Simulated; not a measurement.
# Zn2SeS: band edges against volume, part 3 of 4

How does the volume move the gap of Zn2SeS? The cell was relaxed beforehand at this level; its volume lies 3.5 % under that of the starting entry.

DFT PBEsol+D4, scalar-relativistic, plane waves, PAW.

So far, gap on the ground-state mesh (eV): step 2 (tighter thresholds) 1.49; step 4 (band mesh and path, band mesh 12×12×12, V/V0 1.06) 1.28; step 5 (curvature at the band edges, V/V0 1.06) 1.28; step 8 (effective masses, V/V0 1.03) 1.38.

### 10. Band mesh and path, band mesh 12×12×12, V/V0 0.97

input.yaml reads:

```yaml
crystal:
  lattice:
    - [1.9103143812, 1.1029205222, 6.2491518159]
    - [-1.9103143812, 1.1029205222, 6.2491518159]
    - [0.0, -2.2058410444, 6.2491518159]
  atoms:
    - { symbol: Zn, position: [0.00412726, 0.00412726, 0.00412726] }
    - { symbol: Zn, position: [0.4960525884, 0.4960525884, 0.4960525884] }
    - { symbol: Se, position: [0.624112378, 0.624112378, 0.624112378] }
    - { symbol: S, position: [0.1257067736, 0.1257067736, 0.1257067736] }
kpoints:
  mp_grid: { grid: [9, 9, 9] }
  band_path:
    path:
      - [[0.0, 0.0, 0.0], [-0.5, -0.5, -0.5], [-0.5, -0.18743277, -0.81256723]]
      - [[-0.18743277, 0.18743277, -0.5], [0.0, 0.0, -0.5], [0.0, 0.0, 0.0], [0.0, 0.34371639, -0.34371639]]
      - [[-0.34371639, 0.0, -0.65628361], [-0.5, 0.0, -0.5], [0.0, 0.0, 0.0]]
    npoints: 8
hamiltonian:
  xc: pbesol
  dispersion: d4
scf:
  occupations: { method: gaussian, width: 0.01 }
  n_extra_bands: 10
output:
  eigenvalues: true
  boltztrap: { nscf_kmesh: [12, 12, 12] }
checkpoint:
  read: start.run
  write: ck
  compress: false
  write_wavefunctions: false
  write_every: 100000
```

Launch:

```bash
dft run input.yaml --threads 4 --pin off --max-ram 8192MiB --backend cpu --events-out ev --progress --plain --runs-dir out
```

Numbers of over 12 decimals in the logs are rounded to 6 here.

What it wrote:

```text
[...]
Crystal: 4 atoms, lattice volume = 78.999 Å³
Basis set: ecut = 420 eV, 1527 PW (Γ), FFT grids on a1−a3, a2−a3, a3
Bands: 33, of which v1, the nominal top of the filled ones, is band 23 counted from 1 (22 counted from 0)
Symmetry: 6 space group operations
[...]
k-points: 85 of 729 (time reversal used)
[...]
--- Band table (eV; the first three rows and the last of 85) ---
  k-point 0: bands = [... 19 lower, 6.0704, 7.1608, 7.3831, 7.3831, 8.9890, 10.2351, 13.1115, 13.1115, ... 6 higher]
  k-point 1: bands = [... 19 lower, 5.9256, 6.4309, 6.9982, 7.1485, 9.7732, 10.9368, 12.8084, 13.2599, ... 6 higher]
  k-point 2: bands = [... 19 lower, 4.9989, 5.5927, 6.5153, 6.6302, 10.7628, 11.5464, 12.3987, 13.3145, ... 6 higher]
  k-point 84: bands = [... 19 lower, 5.6719, 6.0307, 6.5177, 6.9875, 10.6694, 11.3813, 12.6933, 13.4644, ... 6 higher]
[key lines of the parts left out:]
SCF converged after 3 iterations
Free energy (F): -12874.568880 eV
Fermi energy:    8.186069 eV
```

It took 13 s on 4 threads of Arm Neoverse V2, shared host; peak memory 0.54 GiB.

Electronic bands along the path, in eV, zero at the Fermi level of the run; v1 is the highest filled band, c1 the lowest empty one:

| point | v4 | v3 | v2 | v1 | c1 | c2 | c3 | c4 |
| --- | --- | --- | --- | --- | --- | --- | --- | --- |
| Γ | -2.12 | -1.02 | -0.80 | -0.80 | 0.80 | 2.05 | 4.92 | 4.92 |
| T | -1.94 | -1.94 | -1.08 | -1.08 | 1.91 | 2.52 | 5.42 | 5.42 |
| H2 | -4.47 | -4.05 | -3.02 | -2.70 | 3.13 | 3.20 | 4.88 | 5.67 |
| jump to H0 | -4.47 | -4.05 | -3.02 | -2.70 | 3.13 | 3.20 | 4.88 | 5.67 |
| L | -3.84 | -3.58 | -3.15 | -2.41 | 2.69 | 3.15 | 4.69 | 4.99 |
| Γ | -2.12 | -1.02 | -0.80 | -0.80 | 0.80 | 2.05 | 4.92 | 4.92 |
| S0 | -4.63 | -3.98 | -3.09 | -2.71 | 2.90 | 4.04 | 4.47 | 5.45 |
| jump to S2 | -4.63 | -3.98 | -3.09 | -2.71 | 2.90 | 4.04 | 4.47 | 5.45 |
| F | -3.56 | -3.50 | -1.96 | -1.87 | 1.83 | 1.97 | 2.65 | 5.53 |
| Γ | -2.12 | -1.02 | -0.80 | -0.80 | 0.80 | 2.05 | 4.92 | 4.92 |

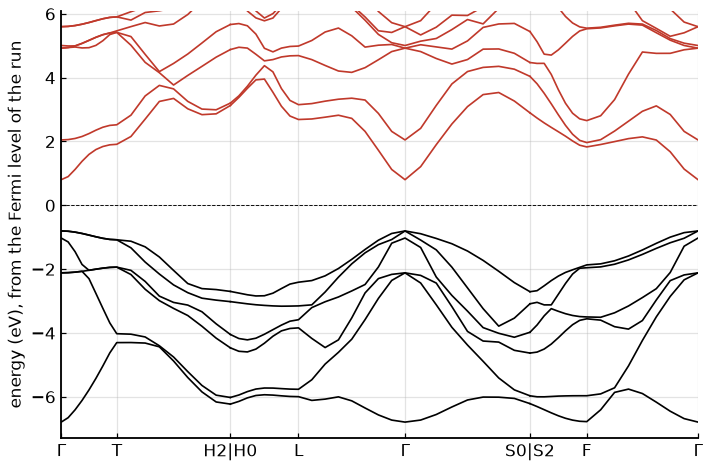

Electronic bands along the path; lines of filled and empty bands in two colours.

The path shows a direct gap of 1.61 eV (valence top at Γ, conduction bottom at Γ).

### 11. Curvature at the band edges, V/V0 0.97

input.yaml, the sections that differ from step 10:

```yaml
kpoints:
  mp_grid: { grid: [9, 9, 9] }
output:
  eigenvalues: true
  eigenstates:
    kpoints:
      - [0.0, 0.0, 0.0]
      - [0.002432288, -0.002432288, 0.0]
      - [0.001404282, 0.001404282, -0.002808564]
      - [0.007956667, 0.007956667, 0.007956667]
      - [0.002712865, -0.00072691, -0.001985955]
      - [0.00072691, -0.002712865, 0.001985955]
      - [0.007346101, 0.003906326, 0.005626213]
      - [-0.003906326, -0.007346101, -0.005626213]
      [... 98 more points cut here ...]
# crystal, hamiltonian, scf, checkpoint: as in step 10
```

What it wrote:

```text
[...]
Crystal: 4 atoms, lattice volume = 78.999 Å³
Basis set: ecut = 420 eV, 1527 PW (Γ), FFT grids on a1−a3, a2−a3, a3
Bands: 33, of which v1, the nominal top of the filled ones, is band 23 counted from 1 (22 counted from 0)
Symmetry: 6 space group operations
[...]
k-points: 85 of 729 (time reversal used)
[...]
--- Band table (eV; the first three rows and the last of 85) ---
  k-point 0: bands = [... 19 lower, 6.0704, 7.1608, 7.3831, 7.3831, 8.9890, 10.2351, 13.1115, 13.1115, ... 6 higher]
  k-point 1: bands = [... 19 lower, 5.9256, 6.4309, 6.9982, 7.1485, 9.7732, 10.9368, 12.8084, 13.2599, ... 6 higher]
  k-point 2: bands = [... 19 lower, 4.9989, 5.5927, 6.5153, 6.6302, 10.7628, 11.5464, 12.3987, 13.3145, ... 6 higher]
  k-point 84: bands = [... 19 lower, 5.6719, 6.0307, 6.5177, 6.9875, 10.6694, 11.3813, 12.6933, 13.4644, ... 6 higher]
[key lines of the parts left out:]
SCF converged after 3 iterations
Free energy (F): -12874.568880 eV
Fermi energy:    8.186069 eV
```

Run time: 8.5 s. Hardware: 4 threads; peak memory 0.47 GiB.

At V/V0 = 0.97 the gap is 1.61 eV, from Γ to Γ, against 1.38 eV (Γ to Γ) at 1.03.

### 12. Another volume, V/V0 0.94

The next volume of the series.

The cell differs from the one that the last finished run ended in (a 6.627 → 6.557 Å, b 6.627 → 6.557 Å, c 6.627 → 6.557 Å).

input.yaml reads:

```yaml
crystal:
  lattice:
    - [1.8905588962, 1.0915146876, 6.1831027312]
    - [-1.8905588962, 1.0915146876, 6.1831027312]
    - [0.0, -2.1830293753, 6.1831027312]
  atoms:
    - { symbol: Zn, position: [0.0040085379, 0.0040085379, 0.0040085379] }
    - { symbol: Zn, position: [0.4961714892, 0.4961714892, 0.4961714892] }
    - { symbol: Se, position: [0.624252156, 0.624252156, 0.624252156] }
    - { symbol: S, position: [0.1255668169, 0.1255668169, 0.1255668169] }
kpoints:
  mp_grid: { grid: [9, 9, 9] }
hamiltonian:
  xc: pbesol
  dispersion: d4
scf:
  occupations: { method: gaussian, width: 0.02 }
output:
  forces: true
  stress: true
  eigenvalues: true
relax:
  adjacent_minimum: "off"
  f_tol: 0.001
  max_steps: 60
  cell: { stress_tol: 0.02, fix: [volume] }
```

What it wrote:

```text
[...]
Crystal: 4 atoms, lattice volume = 76.556 Å³
Basis set: ecut = 420 eV, 1479 PW (Γ), FFT grids on a1−a3, a2−a3, a3, exchange–correlation on 54×54×90 points (8 copies of the dense FFT grid, shifted against one another)
Bands: 28, of which v1, the nominal top of the filled ones, is band 23 counted from 1 (22 counted from 0)
Symmetry: 6 space group operations
[...]
--- Relaxed structure (5 steps of the walk, 5 accepted, 1 SCFs on fresh bases) ---
[...]
cell:  # Å, volume = 76.5557 Å³
    - [1.890280, 1.091353, 6.184929]
    - [-1.890280, 1.091353, 6.184929]
    - [0, -2.182707, 6.184929]
  atoms:
    - { symbol: Zn, position: [0.00425162, 0.00425162, 0.00425162] }
    - { symbol: Zn, position: [0.495920, 0.495920, 0.495920] }
    - { symbol: Se, position: [0.623969, 0.623969, 0.623969] }
    - { symbol: S, position: [0.125859, 0.125859, 0.125859] }
[key lines of the parts left out:]
SCF converged after 5 iterations
Free energy (F): -12874.510393 eV
Fermi energy:    8.715130 eV
P = ⅓ Tr σ = 5.3055 GPa (53.055 kbar)
```

Run time: 23 s. Hardware: 4 threads; peak memory 0.49 GiB; 88 s of CPU time.

Step by step:

| step | energy less that of the first step (eV) | largest force component (eV/Å) | pressure (GPa) | volume (Å³) |
| --- | --- | --- | --- | --- |
| 1 | 0.0000 | 0.0622 | 5.34 | 76.56 |
| 2 | -0.0004 | 0.0205 | 5.32 | 76.56 |
| 3 | -0.0005 | 0.0034 | 5.31 | 76.56 |
| 4 | -0.0005 | 0.0010 | 5.31 | 76.56 |
| 5 | -0.0005 | 0.0008 | 5.31 | 76.56 |
| 6* | -0.0005 | 0.0008 | 5.31 | 76.56 |

Relaxation steps marked * repeat the geometry before them on a plane-wave basis chosen anew for their cell, so energy and pressure can jump there.

The run keeps the 6 symmetry operations that it works with, so distortions that break them were not tested.

| conventional cell, symmetrised | before | after | change |
| --- | --- | --- | --- |
| a (Å) | 3.781 | 3.781 | -0.0 % |
| b (Å) | 3.781 | 3.781 | -0.0 % |
| c (Å) | 18.549 | 18.555 | +0.0 % |
| volume (Å³/atom) | 19.14 | 19.14 | -0.0 % |

The cell shrank by 0.0 % in volume. From the first step to the last the energy fell by 0.000 eV, across changes of basis, and the largest move was 0.005 Å (S4).

### 13. Band mesh and path, band mesh 18×18×18, V/V0 0.94

input.yaml reads:

```yaml
crystal:
  lattice:
    - [1.8902797044, 1.0913534962, 6.1849293383]
    - [-1.8902797044, 1.0913534962, 6.1849293383]
    - [0.0, -2.1827069924, 6.1849293383]
  atoms:
    - { symbol: Zn, position: [0.0042516215, 0.0042516215, 0.0042516215] }
    - { symbol: Zn, position: [0.4959197073, 0.4959197073, 0.4959197073] }
    - { symbol: Se, position: [0.6239685744, 0.6239685744, 0.6239685744] }
    - { symbol: S, position: [0.1258590968, 0.1258590968, 0.1258590968] }
kpoints:
  mp_grid: { grid: [9, 9, 9] }
  band_path:
    path:
      - [[0.0, 0.0, 0.0], [-0.5, -0.5, -0.5], [-0.5, -0.18742393, -0.81257607]]
      - [[-0.18742393, 0.18742393, -0.5], [0.0, 0.0, -0.5], [0.0, 0.0, 0.0], [0.0, 0.34371197, -0.34371197]]
      - [[-0.34371197, 0.0, -0.65628803], [-0.5, 0.0, -0.5], [0.0, 0.0, 0.0]]
    npoints: 8
hamiltonian:
  xc: pbesol
  dispersion: d4
scf:
  occupations: { method: gaussian, width: 0.01 }
  n_extra_bands: 10
output:
  eigenvalues: true
  boltztrap: { nscf_kmesh: [18, 18, 18] }
checkpoint:
  read: start.run
  write: ck
  compress: false
  write_wavefunctions: false
  write_every: 100000
```

What it wrote:

```text
[...]
Crystal: 4 atoms, lattice volume = 76.556 Å³
Basis set: ecut = 420 eV, 1479 PW (Γ), FFT grids on a1−a3, a2−a3, a3
Bands: 33, of which v1, the nominal top of the filled ones, is band 23 counted from 1 (22 counted from 0)
Symmetry: 6 space group operations
[...]
k-points: 85 of 729 (time reversal used)
[...]
--- Band table (eV; the first three rows and the last of 85) ---
  k-point 0: bands = [... 19 lower, 6.4808, 7.6214, 7.8530, 7.8530, 9.5771, 10.7644, 13.5376, 13.5376, ... 6 higher]
  k-point 1: bands = [... 19 lower, 6.3276, 6.8884, 7.4513, 7.6043, 10.3543, 11.4803, 13.2398, 13.6943, ... 6 higher]
  k-point 2: bands = [... 19 lower, 5.4153, 5.9764, 6.9459, 7.0586, 11.3205, 12.0481, 12.8494, 13.8150, ... 6 higher]
  k-point 84: bands = [... 19 lower, 6.0608, 6.4377, 6.9481, 7.4348, 11.2095, 11.9677, 13.1642, 13.9559, ... 6 higher]
[key lines of the parts left out:]
SCF converged after 3 iterations
Free energy (F): -12874.510457 eV
Fermi energy:    8.715078 eV
```

Run time: 30 s. Hardware: 4 threads; peak memory 0.88 GiB; 2 min of CPU time.

### 14. Effective masses, V/V0 0.94

input.yaml, the sections that differ from step 13:

```yaml
kpoints:
  mp_grid: { grid: [9, 9, 9] }
output:
  eigenvalues: true
  eigenstates:
    kpoints:
      - [0.0, 0.0, 0.0]
      - [0.002406779, -0.002406779, 0.0]
      - [0.001389554, 0.001389554, -0.002779109]
      - [0.007874897, 0.007874897, 0.007874897]
      - [0.002684413, -0.000719286, -0.001965127]
      - [0.000719286, -0.002684413, 0.001965127]
      - [0.007270242, 0.003866543, 0.005568393]
      - [-0.003866543, -0.007270242, -0.005568393]
      [... 151 more points cut here ...]
# crystal, hamiltonian, scf, checkpoint: as in step 13
```

What it wrote:

```text
[...]
Crystal: 4 atoms, lattice volume = 76.556 Å³
Basis set: ecut = 420 eV, 1479 PW (Γ), FFT grids on a1−a3, a2−a3, a3
Bands: 33, of which v1, the nominal top of the filled ones, is band 23 counted from 1 (22 counted from 0)
Symmetry: 6 space group operations
[...]
k-points: 85 of 729 (time reversal used)
[...]
--- Band table (eV; the first three rows and the last of 85) ---
  k-point 0: bands = [... 19 lower, 6.4808, 7.6214, 7.8530, 7.8530, 9.5771, 10.7644, 13.5376, 13.5376, ... 6 higher]
  k-point 1: bands = [... 19 lower, 6.3276, 6.8884, 7.4513, 7.6043, 10.3543, 11.4803, 13.2398, 13.6943, ... 6 higher]
  k-point 2: bands = [... 19 lower, 5.4153, 5.9764, 6.9459, 7.0586, 11.3205, 12.0481, 12.8494, 13.8150, ... 6 higher]
  k-point 84: bands = [... 19 lower, 6.0608, 6.4377, 6.9481, 7.4348, 11.2095, 11.9677, 13.1642, 13.9559, ... 6 higher]
[key lines of the parts left out:]
SCF converged after 3 iterations
Free energy (F): -12874.510457 eV
Fermi energy:    8.715078 eV
```

Elapsed: 12 s, on 4 threads; peak memory 0.49 GiB.

Principal masses from central differences at 0.008 and 0.03 1/Å; none where several bands meet, where no mass tensor could be fitted or where the gap at the point is too small for a parabola. Band extrema:

| band | point | k1 | k2 | k3 | valleys in the zone | degeneracy | E - E_VBM (eV) | direct gap there (eV) | m1 (m_e) | m2 (m_e) | m3 (m_e) | DOS mass of one valley (m_e) | conductivity mass (m_e) | non-parabolicity (1/eV) |
| --- | --- | --- | --- | --- | --- | --- | --- | --- | --- | --- | --- | --- | --- | --- |
| conduction | Γ | 0 | 0 | 0 | 1 | 1 | 1.724 | 1.724 | 0.148 | 0.148 | 0.153 | 0.15 | 0.15 | - |
| conduction | F | 0 | -0.5 | -0.5 | 3 | 1 | 2.559 | 3.676 | 0.294 | 0.325 | 0.936 | 0.447 | 0.397 | - |
| valence | Γ | 0 | 0 | 0 | 1 | 2 | 0 | 1.724 | - | - | - | - | - | - |

At V/V0 = 0.94 the gap is 1.72 eV, from Γ to Γ, against 1.61 eV (Γ to Γ) at 0.97.

### 15. Another volume, V/V0 0.9

The next volume of the series.

The cell differs from the one that the last finished run ended in (a 6.559 → 6.463 Å, b 6.559 → 6.463 Å, c 6.559 → 6.463 Å).

input.yaml reads:

```yaml
crystal:
  lattice:
    - [1.8633528273, 1.0758072564, 6.0941248531]
    - [-1.8633528273, 1.0758072564, 6.0941248531]
    - [0.0, -2.1516145129, 6.0941248531]
  atoms:
    - { symbol: Zn, position: [0.0040085379, 0.0040085379, 0.0040085379] }
    - { symbol: Zn, position: [0.4961714892, 0.4961714892, 0.4961714892] }
    - { symbol: Se, position: [0.624252156, 0.624252156, 0.624252156] }
    - { symbol: S, position: [0.1255668169, 0.1255668169, 0.1255668169] }
kpoints:
  mp_grid: { grid: [9, 9, 9] }
hamiltonian:
  xc: pbesol
  dispersion: d4
scf:
  occupations: { method: gaussian, width: 0.02 }
output:
  forces: true
  stress: true
  eigenvalues: true
relax:
  adjacent_minimum: "off"
  f_tol: 0.001
  max_steps: 60
  cell: { stress_tol: 0.02, fix: [volume] }
```

What it wrote:

```text
[...]
Crystal: 4 atoms, lattice volume = 73.298 Å³
Basis set: ecut = 420 eV, 1443 PW (Γ), FFT grids on a1−a3, a2−a3, a3, exchange–correlation on 50×50×90 points (8 copies of the dense FFT grid, shifted against one another)
Bands: 28, of which v1, the nominal top of the filled ones, is band 23 counted from 1 (22 counted from 0)
Symmetry: 6 space group operations
[...]
--- Relaxed structure (5 steps of the walk, 5 accepted, 1 SCFs on fresh bases) ---
[...]
cell:  # Å, volume = 73.2980 Å³
    - [1.862919, 1.075557, 6.096960]
    - [-1.862919, 1.075557, 6.096960]
    - [0, -2.151114, 6.096960]
  atoms:
    - { symbol: Zn, position: [0.00444783, 0.00444783, 0.00444783] }
    - { symbol: Zn, position: [0.495721, 0.495721, 0.495721] }
    - { symbol: Se, position: [0.623760, 0.623760, 0.623760] }
    - { symbol: S, position: [0.126070, 0.126070, 0.126070] }
[key lines of the parts left out:]
SCF converged after 6 iterations
Free energy (F): -12874.357000 eV
Fermi energy:    9.474918 eV
P = ⅓ Tr σ = 9.9546 GPa (99.546 kbar)
```

Elapsed: 24 s, on 4 threads; peak memory 0.48 GiB.

The relaxation ends with a largest force component of 1.1e-4 eV/Å.

### 16. Bands over the whole zone, band mesh 18×18×18, V/V0 0.9

input.yaml reads:

```yaml
crystal:
  lattice:
    - [1.862919479, 1.0755570627, 6.0969603869]
    - [-1.862919479, 1.0755570627, 6.0969603869]
    - [0.0, -2.1511141254, 6.0969603869]
  atoms:
    - { symbol: Zn, position: [0.0044478311, 0.0044478311, 0.0044478311] }
    - { symbol: Zn, position: [0.4957210996, 0.4957210996, 0.4957210996] }
    - { symbol: Se, position: [0.623759771, 0.623759771, 0.623759771] }
    - { symbol: S, position: [0.1260702983, 0.1260702983, 0.1260702983] }
kpoints:
  mp_grid: { grid: [9, 9, 9] }
  band_path:
    path:
      - [[0.0, 0.0, 0.0], [-0.5, -0.5, -0.5], [-0.5, -0.18741336, -0.81258664]]
      - [[-0.18741336, 0.18741336, -0.5], [0.0, 0.0, -0.5], [0.0, 0.0, 0.0], [0.0, 0.34370668, -0.34370668]]
      - [[-0.34370668, 0.0, -0.65629332], [-0.5, 0.0, -0.5], [0.0, 0.0, 0.0]]
    npoints: 8
hamiltonian:
  xc: pbesol
  dispersion: d4
scf:
  occupations: { method: gaussian, width: 0.01 }
  n_extra_bands: 10
output:
  eigenvalues: true
  boltztrap: { nscf_kmesh: [18, 18, 18] }
checkpoint:
  read: start.run
  write: ck
  compress: false
  write_wavefunctions: false
  write_every: 100000
```

What it wrote:

```text
[...]
Crystal: 4 atoms, lattice volume = 73.298 Å³
Basis set: ecut = 420 eV, 1443 PW (Γ), FFT grids on a1−a3, a2−a3, a3
Bands: 33, of which v1, the nominal top of the filled ones, is band 23 counted from 1 (22 counted from 0)
Symmetry: 6 space group operations
[...]
k-points: 85 of 729 (time reversal used)
[...]
--- Band table (eV; the first three rows and the last of 85) ---
  k-point 0: bands = [... 19 lower, 7.0732, 8.2858, 8.5309, 8.5309, 10.4188, 11.5254, 14.1452, 14.1452, ... 6 higher]
  k-point 1: bands = [... 19 lower, 6.9076, 7.5476, 8.1050, 8.2615, 11.1857, 12.2582, 13.8570, 14.3172, ... 6 higher]
  k-point 2: bands = [... 19 lower, 6.0170, 6.5297, 7.5674, 7.6760, 12.0991, 12.7675, 13.5005, 14.5359, ... 6 higher]
  k-point 84: bands = [... 19 lower, 6.6221, 7.0249, 7.5694, 8.0796, 11.9757, 12.8027, 13.8416, 14.6523, ... 6 higher]
[key lines of the parts left out:]
SCF converged after 3 iterations
Free energy (F): -12874.357074 eV
Fermi energy:    9.474873 eV
```

It took 27 s on 4 threads; peak memory 0.85 GiB.

The electronic bands at the labelled points (eV, zero at the Fermi level of the run; v1 is the highest filled band, c1 the lowest empty one):

| point | v4 | v3 | v2 | v1 | c1 | c2 | c3 | c4 |
| --- | --- | --- | --- | --- | --- | --- | --- | --- |
| Γ | -2.40 | -1.19 | -0.94 | -0.94 | 0.94 | 2.05 | 4.67 | 4.67 |
| T | -2.20 | -2.20 | -1.27 | -1.27 | 1.89 | 2.61 | 5.18 | 5.18 |
| H2 | -5.00 | -4.54 | -3.42 | -3.07 | 2.90 | 3.00 | 4.91 | 5.72 |
| jump to H0 | -5.00 | -4.54 | -3.42 | -3.07 | 2.90 | 3.00 | 4.91 | 5.72 |
| L | -4.30 | -4.03 | -3.58 | -2.75 | 2.44 | 2.96 | 4.66 | 5.02 |
| Γ | -2.40 | -1.19 | -0.94 | -0.94 | 0.94 | 2.05 | 4.67 | 4.67 |
| S0 | -5.19 | -4.45 | -3.50 | -3.08 | 2.64 | 3.99 | 4.34 | 5.47 |
| jump to S2 | -5.19 | -4.45 | -3.50 | -3.08 | 2.64 | 3.99 | 4.34 | 5.47 |
| F | -4.03 | -3.96 | -2.24 | -2.14 | 1.49 | 1.91 | 2.43 | 5.31 |
| Γ | -2.40 | -1.19 | -0.94 | -0.94 | 0.94 | 2.05 | 4.67 | 4.67 |

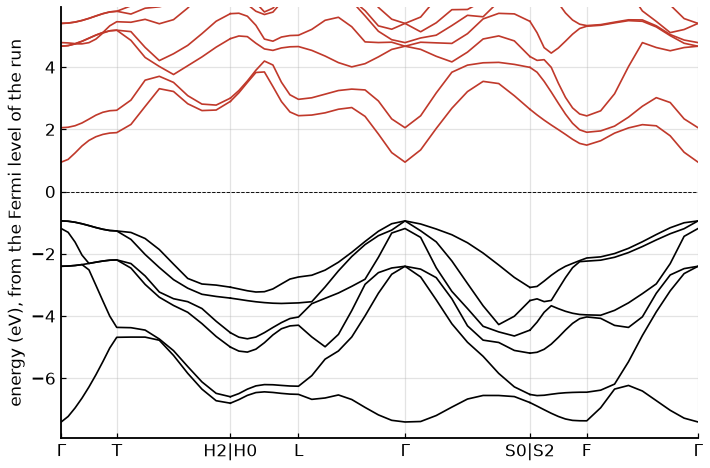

Electronic bands along the path; lines of filled and empty bands in two colours.

For the gap on the ground-state mesh, step 4 gave 1.28 eV; this run, with band mesh 18×18×18 and V/V0 0.9, gives 1.89 eV.

[end of part 3 of 4]

[Launcher and loader lines and one remark on files are left out of these logs.]

[Logs are printed without paths, hosts, clocks, repeated set-up lines and the standing remarks that a program may print on its own settings, such as how far it seeks lower states.]

[Hosts, paths, dates, database ids (printed as entryN), source tags and the programs' standing remarks are cut or masked in the printed files.]
